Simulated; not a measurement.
# Preparing ZrO2 (Pca2_1) as a host crystal, part 2 of 2

Aim: the runs on the perfect crystal ZrO2 (Pca2_1) that a defect calculation needs first.

Plane-wave PAW DFT, PBEsol; relaxation of the host's cell and atoms (the session's first sound run).

So far. Step 3 (Dielectric tensors of the host): The principal values of the electronic dielectric tensor are 5.42, 5.43 and 5.73. The principal values of the static dielectric tensor are 22.57, 27.19 and 28.82.

### 4. Defect free supercell relaxed in its symmetry

This step: plane-wave PAW DFT, PBEsol; relaxation of the defect-free supercell in its symmetry.

System of this step: ZrO2 (Pca2_1). The cell holds 144 atoms: 48 Zr and 96 O. Cell: a = 10.513 Å, b = 11.386 Å, c = 15.211 Å, α = 90.0°, β = 90.0°, γ = 62.5°.

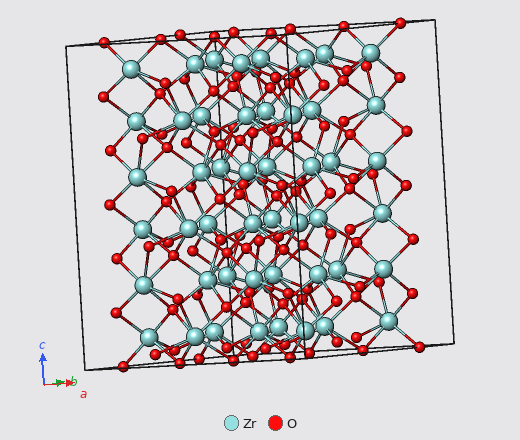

The cell of this step (zirconium light teal, oxygen red). Some periodic images of atoms are drawn too.

The input, pristine.symmetric/input.yaml:

```yaml
crystal:
  lattice:
    - [10.5131550464, 0.0, 0.0]
    - [5.2565775232, 10.1001755432, 0.0]
    - [0.0, 0.0, 15.2114496879]
  atoms:
    - { symbol: Zr, position: [0.0824895791, 0.8663854595, 0.2491037593] }
    - { symbol: Zr, position: [0.3324895791, 0.3663854595, 0.2491037593] }
    - { symbol: Zr, position: [0.1988750386, 0.1336145405, 0.2491037593] }
    - { symbol: Zr, position: [0.4488750386, 0.6336145405, 0.2491037593] }
    - { symbol: Zr, position: [0.1675104209, 0.6336145405, 0.0824370926] }
    - { symbol: Zr, position: [0.4175104209, 0.1336145405, 0.0824370926] }
    - { symbol: Zr, position: [0.0511249614, 0.3663854595, 0.0824370926] }
    - { symbol: Zr, position: [0.3011249614, 0.8663854595, 0.0824370926] }
    - { symbol: O, position: [0.0005924068, 0.2308922043, 0.1666670892] }
    - { symbol: O, position: [0.2505924068, 0.7308922043, 0.1666670892] }
    - { symbol: O, position: [0.201111247, 0.9649630274, 0.2028961482] }
    - { symbol: O, position: [0.451111247, 0.4649630274, 0.2028961482] }
    - { symbol: O, position: [0.1660742744, 0.5350369726, 0.2028961482] }
    - { symbol: O, position: [0.4160742744, 0.0350369726, 0.2028961482] }
    - { symbol: O, position: [0.2314846111, 0.2691077957, 0.1666670892] }
    - { symbol: O, position: [0.4814846111, 0.7691077957, 0.1666670892] }
    - { symbol: O, position: [0.0839257256, 0.9649630274, 0.0362294815] }
    - { symbol: O, position: [0.3339257256, 0.4649630274, 0.0362294815] }
    - { symbol: O, position: [0.2494075932, 0.2691077957, 4.225e-07] }
    - { symbol: O, position: [0.4994075932, 0.7691077957, 4.225e-07] }
    - { symbol: O, position: [0.048888753, 0.5350369726, 0.0362294815] }
    - { symbol: O, position: [0.298888753, 0.0350369726, 0.0362294815] }
    - { symbol: O, position: [0.0185153889, 0.2308922043, 4.225e-07] }
    - { symbol: O, position: [0.2685153889, 0.7308922043, 4.225e-07] }
    - { symbol: Zr, position: [0.0824895791, 0.8663854595, 0.5824370926] }
    - { symbol: Zr, position: [0.3324895791, 0.3663854595, 0.5824370926] }
    - { symbol: Zr, position: [0.1988750386, 0.1336145405, 0.5824370926] }
    - { symbol: Zr, position: [0.4488750386, 0.6336145405, 0.5824370926] }
    - { symbol: Zr, position: [0.1675104209, 0.6336145405, 0.415770426] }
    - { symbol: Zr, position: [0.4175104209, 0.1336145405, 0.415770426] }
[... 108 atom lines left out ...]
    - { symbol: O, position: [0.7494075932, 0.2691077957, 0.6666670892] }
    - { symbol: O, position: [0.9994075932, 0.7691077957, 0.6666670892] }
    - { symbol: O, position: [0.5488887529, 0.5350369726, 0.7028961482] }
    - { symbol: O, position: [0.7988887529, 0.0350369726, 0.7028961482] }
    - { symbol: O, position: [0.5185153889, 0.2308922043, 0.6666670892] }
    - { symbol: O, position: [0.7685153889, 0.7308922043, 0.6666670892] }
basis:
  ecutwfc: 420
  xc_grid: 2
hamiltonian:
  xc: pbesol
kpoints:
  mp_grid: { grid: [1, 1, 1] }
scf:
  occupations: { method: fermi_dirac, width: 0.01 }
  max_iter: 100
  lower_state_search: "off"
output:
  forces: true
relax:
  f_tol: 0.015
  max_steps: 60
  escape_saddle: false
checkpoint:
  write: "../pristine.symmetric.run"
  compress: false
  write_wavefunctions: false
  write_every: 100000
```

Run with:

```console
dft run input.yaml --threads 32 --pin off --max-ram 131891MiB --backend cuda --events-out ev --progress --plain --runs-dir out
```

Numbers of over 12 decimals in the logs are rounded to 6 here.

Log:

```text
[...]
device memory: the entry about to start is reckoned to put 5.2 GiB on a device that reports 182.5 GiB free
GPU FFT provider: cuFFT
GPU libraries: cuBLAS 13.8.1, cuFFT 12.4.0, cuSOLVER 12.3.2
GPU matrix products: emulated (plane waves: as basis.precision tells), large ones in fixed point in workspaces of 1.00 GiB
Crystal: 144 atoms, lattice volume = 1615.223 Å³
Basis set: ecut = 420 eV, 31607 PW (Γ), exchange–correlation on 144×160×216 points (8 copies of the dense FFT grid, shifted against one another)
Bands: 720, of which v1, the nominal top of the filled ones, is band 576 counted from 1 (575 counted from 0)
Symmetry: 48 space group operations
[...]
k-points: 1
[...]
GPU buffer pool allocated for 622080 grid points (all kernels)
GPU transforms: local potential and band sums: pruned to the plane-wave sphere, on 72×80×108
[...]
SCF iter   1: F=—  HF=-252275.351394 eV  |Δ(HF+E_count)|=         —  Δρ=1.81e-2  dr2=4.35e0  Hψ=2615
[...]
SCF iter   7: F=-252274.299413 eV  HF=-252274.299412 eV  |Δ(HF+E_count)|=   1.12e-5  Δρ=7.85e-6  dr2=9.65e-7  Hψ=1876
SCF 1 converged in 7 iterations: F = -252274.299413 eV  dr2 = 9.65e-7
[...]
relax step   1: F+E_penalty+E_count = -252274.29941305 eV  Δ(F+E_penalty+E_count) = +0.000e0 eV  max|allowed force component| = 1.801e-2 eV/Å  Δτ_max = 0.0000 Å  (7 SCF iters, dr2 threshold 5.63e-6 eV, accepted)
[...]
SCF iter   6: F=-252274.300663 eV  HF=-252274.300663 eV  |Δ(HF+E_count)|=   5.03e-9  Δρ=1.52e-6  dr2=3.26e-8  Hψ=1865
SCF 2 converged in 6 iterations: F = -252274.300663 eV  dr2 = 3.26e-8
relax step   2: F+E_penalty+E_count = -252274.30066332 eV  Δ(F+E_penalty+E_count) = -1.250e-3 eV  max|allowed force component| = 1.047e-2 eV/Å  Δτ_max = 0.0023 Å  (6 SCF iters, accepted)
SCF converged after 6 iterations
Free energy (F): -252274.300663 eV
[...]
Internal energy: -252274.300663 eV  (E = F + TS)
E sigma→0 (E₀):  -252274.300663 eV
Fermi energy:    13.129546 eV
[...]
--- Forces (eV/Å), atoms counted from 1 ---
  atom   1  Zr    -0.00654620    -0.00809626     0.00737740
  atom   2  Zr    -0.00654620    -0.00809626     0.00737740
  atom   3  Zr    -0.00654620     0.00809626     0.00737740
  atom   4  Zr    -0.00654620     0.00809626     0.00737740
  atom   5  Zr     0.00654620     0.00809626     0.00737740
  atom   6  Zr     0.00654620     0.00809626     0.00737740
  [... 138 more lines of this table ...]
  max |Σ_I F_I| component: 5.80e-5 eV/Å
--- Relaxed structure (2 steps of the walk, 2 accepted, 0 SCFs on fresh bases) ---
  F+E_penalty+E_count = -252274.30066332 eV   max|allowed force component| = 1.047e-2 eV/Å
  atoms:
    - { symbol: Zr, position: [0.082366, 0.866414, 0.249095] }
    - { symbol: Zr, position: [0.332366, 0.366414, 0.249095] }
    - { symbol: Zr, position: [0.198780, 0.133586, 0.249095] }
    - { symbol: Zr, position: [0.448780, 0.633586, 0.249095] }
    - { symbol: Zr, position: [0.167634, 0.633586, 0.082429] }
    - { symbol: Zr, position: [0.417634, 0.133586, 0.082429] }
  [... 138 more lines of this table ...]
```

It took 3.1 s on 1 × NVIDIA GB200 with 32 threads of Arm Neoverse V2, shared host; peak memory 1.4 GiB; 7.6 s of CPU time.

Hardly anything moved in the relaxation; the energy changed by under 0.2 meV an atom.

### 5. Defect free supercell relaxed from displaced atoms

This step: plane-wave PAW DFT, PBEsol; relaxation of the defect-free supercell from random displacements, a test of the host's stability.

pristine.rattled/input.yaml, as its differences from pristine.symmetric/input.yaml of step 4:

```diff
@@ -58,6 +58,6 @@
   f_tol: 0.015
-  max_steps: 60
-  escape_saddle: false
+  max_steps: 120
+  random_displacement: { amplitude: 0.06, seed: 8646 }
 checkpoint:
-  write: "../pristine.symmetric.run"
+  write: "../pristine.rattled.run"
   compress: false
```

Log:

```text
[...]
Crystal: 144 atoms, lattice volume = 1615.223 Å³
Basis set: ecut = 420 eV, 31607 PW (Γ), exchange–correlation on 144×160×216 points (8 copies of the dense FFT grid, shifted against one another)
Bands: 720, of which v1, the nominal top of the filled ones, is band 576 counted from 1 (575 counted from 0)
Symmetry: 1 space group operations
k-points: 1
[...]
SCF iter   1: F=—  HF=-252271.307170 eV  |Δ(HF+E_count)|=         —  Δρ=1.80e-2  dr2=4.32e0  Hψ=2595
[...]
SCF iter   2: F=—  HF=-252270.311979 eV  |Δ(HF+E_count)|=   9.95e-1  Δρ=4.76e-3  dr2=2.34e-1  Hψ=1219
[...]
SCF iter   8: F=-252270.269406 eV  HF=-252270.269407 eV  |Δ(HF+E_count)|=   1.15e-7  Δρ=8.79e-6  dr2=1.10e-6  Hψ=1684
SCF 1 converged in 8 iterations: F = -252270.269406 eV  dr2 = 1.10e-6
[...]
relax step   1: F+E_penalty+E_count = -252270.26940613 eV  Δ(F+E_penalty+E_count) = +0.000e0 eV  max|allowed force component| = 2.283e0 eV/Å  Δτ_max = 0.0000 Å  (8 SCF iters, dr2 threshold 5.63e-6 eV, accepted)
[...]
relax step   2: F+E_penalty+E_count = -252273.15174296 eV  Δ(F+E_penalty+E_count) = -2.882e0 eV  max|allowed force component| = 1.158e0 eV/Å  Δτ_max = 0.1186 Å  (6 SCF iters, dr2 threshold 1.00e-4 eV, accepted)
relax step   3: F+E_penalty+E_count = -252274.29663290 eV  Δ(F+E_penalty+E_count) = -1.145e0 eV  max|allowed force component| = 4.331e-2 eV/Å  Δτ_max = 0.0717 Å  (6 SCF iters, dr2 threshold 8.38e-5 eV, accepted)
relax step   4: F+E_penalty+E_count = -252274.29665398 eV  Δ(F+E_penalty+E_count) = -2.108e-5 eV  max|allowed force component| = 4.340e-2 eV/Å  Δτ_max = 0.0000 Å  (5 SCF iters, accepted)
[...]
SCF iter   1: F=—  HF=-252274.298997 eV  |Δ(HF+E_count)|=         —  Δρ=5.63e-4  dr2=2.93e-3  Hψ=1232
[...]
SCF iter   2: F=—  HF=-252274.298562 eV  |Δ(HF+E_count)|=   4.35e-4  Δρ=2.95e-4  dr2=8.03e-4  Hψ=828
[...]
SCF iter   7: F=-252274.301320 eV  HF=-252274.301320 eV  |Δ(HF+E_count)|=   3.71e-8  Δρ=9.04e-7  dr2=1.13e-8  Hψ=1697
SCF 5 converged in 7 iterations: F = -252274.301320 eV  dr2 = 1.13e-8
relax step   5: F+E_penalty+E_count = -252274.30131999 eV  Δ(F+E_penalty+E_count) = -4.666e-3 eV  max|allowed force component| = 3.868e-3 eV/Å  Δτ_max = 0.0120 Å  (7 SCF iters, accepted)
SCF converged after 7 iterations
Free energy (F): -252274.301320 eV
[...]
Internal energy: -252274.301320 eV  (E = F + TS)
E sigma→0 (E₀):  -252274.301320 eV
Fermi energy:    13.130840 eV
[...]
--- Forces (eV/Å), atoms counted from 1 ---
  atom   1  Zr     0.00072998    -0.00073114    -0.00159719
  atom   2  Zr     0.00171075     0.00176069    -0.00358973
  atom   3  Zr     0.00016063    -0.00136182    -0.00095931
  atom   4  Zr     0.00037912     0.00121619    -0.00082937
  atom   5  Zr     0.00134806     0.00208963     0.00002357
  atom   6  Zr     0.00097421     0.00146368    -0.00042238
  [... 138 more lines of this table ...]
  max |Σ_I F_I| component: 1.62e-5 eV/Å
--- Relaxed structure (5 steps of the walk, 5 accepted, 0 SCFs on fresh bases) ---
  F+E_penalty+E_count = -252274.30131999 eV   max|allowed force component| = 3.868e-3 eV/Å
  atoms:
    - { symbol: Zr, position: [0.082503, 0.866326, 0.248985] }
    - { symbol: Zr, position: [0.332486, 0.366314, 0.249016] }
    - { symbol: Zr, position: [0.198876, 0.133518, 0.249007] }
    - { symbol: Zr, position: [0.448912, 0.633498, 0.248973] }
    - { symbol: Zr, position: [0.167869, 0.633485, 0.082329] }
    - { symbol: Zr, position: [0.417865, 0.133493, 0.082351] }
  [... 138 more lines of this table ...]
```

The job ended after 4.3 s (1 × NVIDIA GB200 with 32 threads; peak memory 1.4 GiB; 18 s of CPU time).

Relaxation path:

```
step  energy less that of the first step (eV)  largest force component (eV/Å)
   1                                   0.0000                          2.2825
   2                                  -2.8823                          1.1579
   3                                  -4.0272                          0.0433
   4                                  -4.0272                          0.0434
   5                                  -4.0319                          0.0039
```

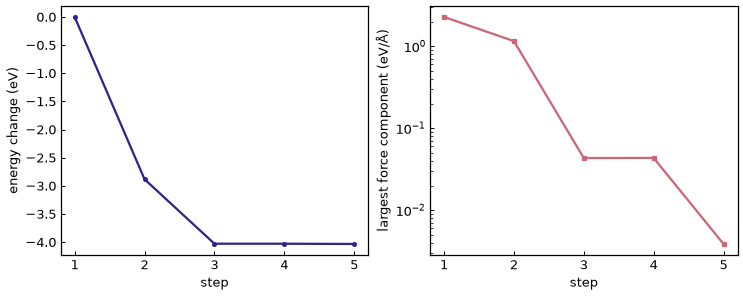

Energy and largest force along the relaxation.

The relaxation ends 28 meV an atom lower than the displaced start, with a largest force component of 0.0039 eV/Å.

### 6. Host on a dense mesh

This step: plane-wave PAW DFT, PBEsol; single point of the defect-free host, a test of the k-point sampling.

System of this step: ZrO2 (Pca2_1). It takes space group Pca2_1 (No. 29, orthorhombic). The conventional cell has a = 5.257 Å, b = 5.050 Å, c = 5.070 Å, α = 90.00°, β = 90.00°, γ = 90.00°. Nearest to Zr lie 7 O at 2.03 to 2.25 Å. O has 4 Zr at 2.13 to 2.25 Å nearest. Nearest to O lie 3 Zr at 2.03 to 2.15 Å. Farther neighbours and most contacts between anions are not listed.

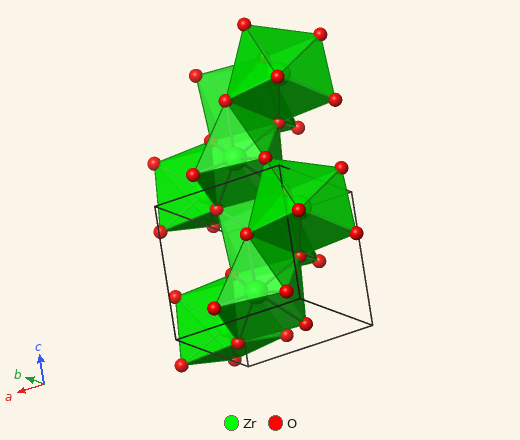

The cell of this step (zirconium green, oxygen red). 1×1×2 cells are drawn. Some periodic images of atoms are drawn too.

The input, dense/input.yaml:

```yaml
crystal:
  lattice:
    - [5.2565775232, 0.0, 0.0]
    - [0.0, 5.0500877716, 0.0]
    - [0.0, 0.0, 5.0704832293]
  atoms:
    - { symbol: Zr, position: [0.0313646177, 0.732770919, 0.7473112779] }
    - { symbol: Zr, position: [0.5313646177, 0.267229081, 0.7473112779] }
    - { symbol: Zr, position: [0.9686353823, 0.267229081, 0.2473112779] }
    - { symbol: Zr, position: [0.4686353823, 0.732770919, 0.2473112779] }
    - { symbol: O, position: [0.2320770179, 0.4617844087, 0.5000012675] }
    - { symbol: O, position: [0.3671855215, 0.9299260549, 0.6086884446] }
    - { symbol: O, position: [0.8671855215, 0.0700739451, 0.6086884446] }
    - { symbol: O, position: [0.7320770179, 0.5382155913, 0.5000012675] }
    - { symbol: O, position: [0.1328144785, 0.9299260549, 0.1086884446] }
    - { symbol: O, position: [0.7679229821, 0.5382155913, 1.2675e-06] }
    - { symbol: O, position: [0.6328144785, 0.0700739451, 0.1086884446] }
    - { symbol: O, position: [0.2679229821, 0.4617844087, 1.2675e-06] }
basis:
  ecutwfc: 420
  xc_grid: 2
hamiltonian:
  xc: pbesol
kpoints:
  mp_grid: { grid: [5, 6, 6] }
scf:
  occupations: { method: fermi_dirac, width: 0.01 }
  max_iter: 100
  lower_state_search: "off"
checkpoint:
  write: "../dense.run"
  compress: false
  write_wavefunctions: false
  write_every: 100000
```

Run with:

```console
dft run input.yaml --threads 32 --pin off --max-ram 131891MiB --backend cpu --events-out ev --progress --plain --runs-dir out
```

Log:

```text
[...]
Crystal: 12 atoms, lattice volume = 134.602 Å³
Basis set: ecut = 420 eV, 2613 PW (Γ), exchange–correlation on 72×72×72 points (8 copies of the dense FFT grid, shifted against one another)
Bands: 60, of which v1, the nominal top of the filled ones, is band 48 counted from 1 (47 counted from 0)
Symmetry: 4 space group operations
[...]
k-points: 48 of 180 (time reversal used)
[...]
SCF iter   1: F=—  HF=-21022.967079 eV  |Δ(HF+E_count)|=         —  Δρ=1.83e-2  dr2=3.69e-1  Hψ=10703
[...]
SCF iter   7: F=-21022.877357 eV  HF=-21022.877357 eV  |Δ(HF+E_count)|=   9.14e-7  Δρ=8.55e-6  dr2=8.91e-8  Hψ=7564
SCF 1 converged in 7 iterations: F = -21022.877357 eV  dr2 = 8.91e-8
[...]
SCF converged after 7 iterations
Free energy (F): -21022.877357 eV
[...]
Internal energy: -21022.877357 eV  (E = F + TS)
E sigma→0 (E₀):  -21022.877357 eV
Fermi energy:    13.124050 eV
[...]
```

Wall time 1.3 s (32 threads); peak memory 1.3 GiB.

### 7. Defect free supercell at the zone centre

System of this step: ZrO2 (Pca2_1). The cell holds 144 atoms: 48 Zr and 96 O. Its edges and angles: a = 10.513 Å, b = 11.386 Å, c = 15.211 Å, α = 90.0°, β = 90.0°, γ = 62.5°.

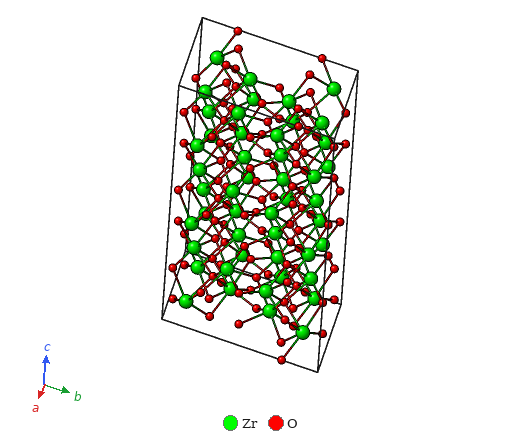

The cell of this step (zirconium green, oxygen red). Some periodic images of atoms are drawn too.

pristine.sampling_gamma/input.yaml, as its differences from pristine.rattled/input.yaml of step 5:

```diff
@@ -54,10 +54,4 @@
   lower_state_search: "off"
-output:
-  forces: true
-relax:
-  f_tol: 0.015
-  max_steps: 120
-  random_displacement: { amplitude: 0.06, seed: 8646 }
 checkpoint:
-  write: "../pristine.rattled.run"
+  write: "../pristine.sampling_gamma.run"
   compress: false
```

Run with:

```console
dft run input.yaml --threads 32 --pin off --max-ram 131891MiB --backend cuda --events-out ev --progress --plain --runs-dir out
```

Log:

```text
[...]
GPU FFT provider: cuFFT
GPU libraries: cuBLAS 13.8.1, cuFFT 12.4.0, cuSOLVER 12.3.2
[...]
Crystal: 144 atoms, lattice volume = 1615.223 Å³
Basis set: ecut = 420 eV, 31607 PW (Γ), exchange–correlation on 144×160×216 points (8 copies of the dense FFT grid, shifted against one another)
Bands: 720, of which v1, the nominal top of the filled ones, is band 576 counted from 1 (575 counted from 0)
Symmetry: 48 space group operations
[...]
k-points: 1
[...]
GPU buffer pool allocated for 622080 grid points (all kernels)
[...]
SCF iter   1: F=—  HF=-252275.351398 eV  |Δ(HF+E_count)|=         —  Δρ=1.81e-2  dr2=4.35e0  Hψ=2615
[...]
SCF iter   8: F=-252274.299413 eV  HF=-252274.299413 eV  |Δ(HF+E_count)|=   9.07e-7  Δρ=1.60e-6  dr2=3.89e-8  Hψ=1741
SCF 1 converged in 8 iterations: F = -252274.299413 eV  dr2 = 3.89e-8
[...]
SCF converged after 8 iterations
Free energy (F): -252274.299413 eV
[...]
Internal energy: -252274.299413 eV  (E = F + TS)
E sigma→0 (E₀):  -252274.299413 eV
Fermi energy:    13.131025 eV
[...]
```

It took 1.7 s on 1 × NVIDIA GB200 with 32 threads; peak memory 1.4 GiB.

### 8. What came out

- primitive cell vectors, lengths: 5.257, 5.050, 5.070 Å
- electronic dielectric constant: principal values (5.42, 5.43, 5.73)
- static dielectric constant: principal values (22.57, 27.19, 28.82)
- gap on the k-mesh of the response run (PBEsol): 3.86 eV
- supercell relaxed in its symmetry less the displaced and relaxed one: 0.001 eV
- energy an atom at the zone centre alone less that on the dense mesh: 0.002 eV

Step 5: The energy fell by 4.032 eV from the randomly displaced start; the atoms end within 0.005 Å of the sites as typed, once the mean shift is taken out. The displaced cell ends within 0.01 eV of the symmetric one relaxed in its symmetry, so no lower structure shows in this supercell. The k-mesh can miss the band edges, so this gap is an upper bound at this level. All at zero temperature.

[Logs are printed without paths, hosts, clocks, repeated set-up lines and the standing remarks that a program may print on its own settings, such as how far it seeks lower states.]

[Hosts, paths, dates, database ids (printed as entryN), source tags and the programs' standing remarks are cut or masked in the printed files.]

[Runs of the host that timed out are not shown.]

[For some hosts the program warned that the k-mesh of the response run may be too coarse for force constants and the static dielectric constant; such warnings are not always shown.]
